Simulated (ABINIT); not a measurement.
# SrHfO₃: electron bands

SrHfO₃ (space group Pm3̄m, No. 221), a = 4.114 Å. The bands below were computed with PBEsol in ABINIT (a plane-wave cutoff of 980 eV). Dots are the computed points. Zero is the top of the valence band.

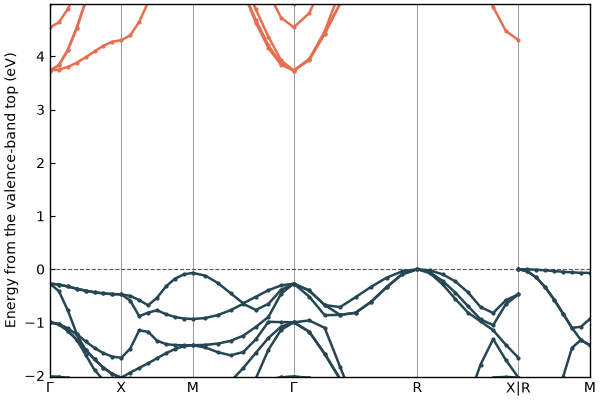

On the lines shown, the highest filled state is at R, the lowest empty one at Γ. That makes an indirect gap of 3.73 eV. Vertical transitions start at 4.00 eV, at Γ. Gaps from PBEsol tend to fall short of measured ones, often by a third or more. The run leaves out spin–orbit coupling, which for Hf splits and shifts bands noticeably.

Measured cost of this study's runs, whether or not they are used above (ABINIT, PBEsol, SrHfO3, 5 atoms, cutoff 36 Ha), all on 4 MPI ranks of AMD EPYC 7571, shared host:

| run | k-mesh | wall time |
| --- | --- | --- |
| SCF | 6×6×6 | 91 s |
| bands | – | 2.2 min |

Each time is that of one step. Some steps read the files of earlier runs, which need not all be listed here.
